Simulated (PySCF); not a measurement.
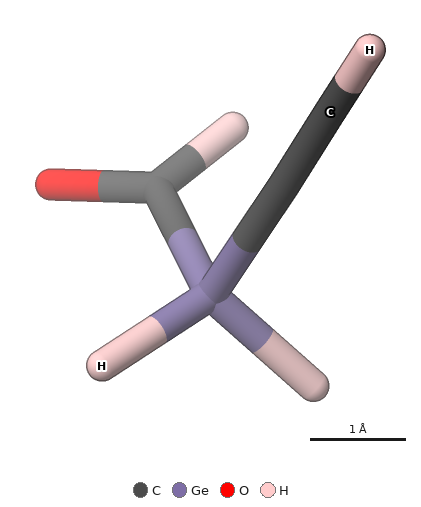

*The structure (stick view, seen at a tilt). Sticks mark near contacts.*

Bond lengths as drawn: C–C 1.20 Å, C–Ge 1.90 to 2.00 Å, C–H 1.05 to 1.11 Å, C–O 1.20 Å and Ge–H 1.50 Å.

Single-point calculation of C3H4GeO

- system: C3H4GeO
- method: M06-2X/6-31G*, RKS (PySCF 2.14.0)

The geometry comes from this level: GFN2-xTB.

## The input (run.py)
```python
# C#[C][GeH2][CH]=O
from pyscf import gto, dft

mol = gto.M(
    atom='''
C        0.402300       1.926050       1.522060
C        0.491940       0.908760       0.885430
Ge       0.580800      -0.691750      -0.129090
C       -1.124100      -0.835830      -1.164600
O       -1.866960      -1.772610      -1.123340
H        0.333870       2.815770       2.081640
H        1.751500      -0.539130      -1.059490
H        0.796890      -1.854020       0.788730
H       -1.366240       0.042750      -1.801350
''',
    basis='6-31g*',
    max_memory=1860,
    verbose=4,
    charge=0,
)

myscf = dft.RKS(mol, xc='m06-2x')
myscf.conv_tol = 0.0001
myscf.grids.level = 4
myscf.kernel()

e_final = myscf.e_tot
print(f'total energy: {e_final:.8f} hartree')
```

Machine: 1 thread of Arm Neoverse V2, 24 GiB of memory available, shared host.

Launch command:
```bash
OMP_NUM_THREADS=1 python run.py
```

## What the program printed
```
PySCF version 2.14.0

[INPUT] num. atoms = 9
[INPUT] num. electrons = 62
[INPUT] charge = 0
[INPUT] spin (= nelec alpha-beta = 2S) = 0
[INPUT] symmetry False subgroup None
[INPUT] Mole.unit = angstrom
[INPUT] Symbol           X                Y                Z      unit          X                Y                Z       unit  Magmom
[INPUT]  1 C      0.402300000000   1.926050000000   1.522060000000 AA    0.760236819913   3.639707002219   2.876276545155 Bohr   0.0
[INPUT]  2 C      0.491940000000   0.908760000000   0.885430000000 AA    0.929631869719   1.717307512960   1.673220202474 Bohr   0.0
[INPUT]  3 Ge     0.580800000000  -0.691750000000  -0.129090000000 AA    1.097552933147  -1.307218046668  -0.243944745420 Bohr   0.0
[INPUT]  4 C     -1.124100000000  -0.835830000000  -1.164600000000 AA   -2.124241136624  -1.579489786695  -2.200775044668 Bohr   0.0
[INPUT]  5 O     -1.866960000000  -1.772610000000  -1.123340000000 AA   -3.528043085518  -3.349747425665  -2.122804944769 Bohr   0.0
[INPUT]  6 H      0.333870000000   2.815770000000   2.081640000000 AA    0.630922861209   5.321034129767   3.933729489940 Bohr   0.0
[INPUT]  7 H      1.751500000000  -0.539130000000  -1.059490000000 AA    3.309855307176  -1.018808045537  -2.002145931715 Bohr   0.0
[INPUT]  8 H      0.796890000000  -1.854020000000   0.788730000000 AA    1.505903851405  -3.503590029466   1.490483686228 Bohr   0.0
[INPUT]  9 H     -1.366240000000   0.042750000000  -1.801350000000 AA   -2.581819420426   0.080785791825  -3.404058154485 Bohr   0.0

nuclear repulsion = 298.303894003174
number of shells = 44
number of NR pGTOs = 219
number of NR cGTOs = 96
basis = 6-31g*
ecp = {}

******** <class 'pyscf.dft.rks.RKS'> ********
method = RKS
initial guess = minao
damping factor = 0
level_shift factor = 0
DIIS = <class 'pyscf.scf.diis.CDIIS'>
diis_start_cycle = 1
diis_space = 8
diis_damp = 0
SCF conv_tol = 0.0001
SCF conv_tol_grad = None
SCF max_cycles = 50
direct_scf = True
direct_scf_tol = 1e-13
XC library pyscf.dft.libxc version 7.0.0
    S. Lehtola, C. Steigemann, M. J.T. Oliveira, and M. A.L. Marques.,  SoftwareX 7, 1–5 (2018)
XC functionals = m06-2x
    Y. Zhao and D. G. Truhlar.,  Theor. Chem. Acc. 120, 215 (2008)
    Y. Zhao and D. G. Truhlar.,  Theor. Chem. Acc. 120, 215 (2008)
radial grids:
    Treutler-Ahlrichs [JCP 102, 346 (1995); DOI:10.1063/1.469408] (M4) radial grids

becke partition: Becke, JCP 88, 2547 (1988); DOI:10.1063/1.454033
pruning grids: <function nwchem_prune>
grids dens level: 4
symmetrized grids: False
atomic radii adjust function: <function treutler_atomic_radii_adjust>
small_rho_cutoff = 0
Set gradient conv threshold to 0.01
Initial guess from minao.
tot grids = 207104
init E= -2268.43705082621
  HOMO = -0.274730160526548  LUMO = -0.0986053556354678  gap/eV = 4.79260
cycle= 1 E= -2268.32962861985  delta_E= 0.107  |g|= 0.77  |ddm|= 3.23
  HOMO = -0.209480476779787  LUMO = 0.00842432448808594  gap/eV = 5.92949
cycle= 2 E= -2268.14884529183  delta_E= 0.181  |g|= 1.28  |ddm|=  1.5
  HOMO = -0.300851324231211  LUMO = -0.0147052256907938  gap/eV = 7.78643
cycle= 3 E= -2268.46310774076  delta_E= -0.314  |g|= 0.085  |ddm|= 0.942
  HOMO = -0.301210351580449  LUMO = -0.00959260561248731  gap/eV = 7.93532
cycle= 4 E= -2268.46451241817  delta_E= -0.0014  |g|= 0.0547  |ddm|= 0.115
  HOMO = -0.302292958046753  LUMO = -0.00736387939859817  gap/eV = 8.02543
cycle= 5 E= -2268.46506435899  delta_E= -0.000552  |g|= 0.0217  |ddm|= 0.0526
  HOMO = -0.303098719158017  LUMO = -0.00748394582072454  gap/eV = 8.04409
cycle= 6 E= -2268.46516957913  delta_E= -0.000105  |g|= 0.0077  |ddm|= 0.0196
  HOMO = -0.303251815312933  LUMO = -0.00720133522007549  gap/eV = 8.05594
cycle= 7 E= -2268.46518447434  delta_E= -1.49e-05  |g|= 0.00197  |ddm|= 0.00833
  HOMO = -0.303583839043918  LUMO = -0.00740350195526895  gap/eV = 8.05948
Extra cycle  E= -2268.46518442157  delta_E= 5.28e-08  |g|= 0.0022  |ddm|= 0.00348
converged SCF energy = -2268.46518442157
total energy: -2268.46518442 hartree
```

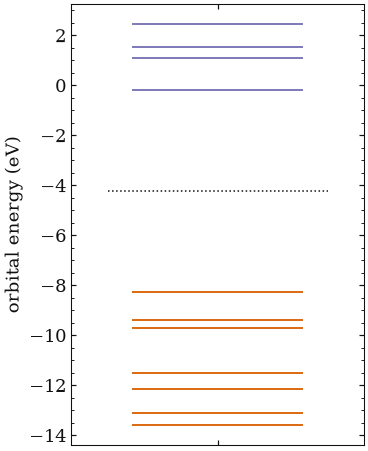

*Orbital energies near the frontier; the dotted line parts filled from empty levels, and levels within 0.02 eV of each other stand side by side.*

Highest filled −8.26 eV, lowest empty −0.20 eV, 8.06 eV apart.

## Results in brief

| quantity | value |
| --- | --- |
| outcome | converged |
| total energy | −2268.465184 hartree |
| basis functions | 96 |
| HOMO | −8.26 eV |
| LUMO | −0.20 eV |
| dipole moment | 2.09 D |
| wall time | 24 s |
| peak memory | 0.5 GiB |
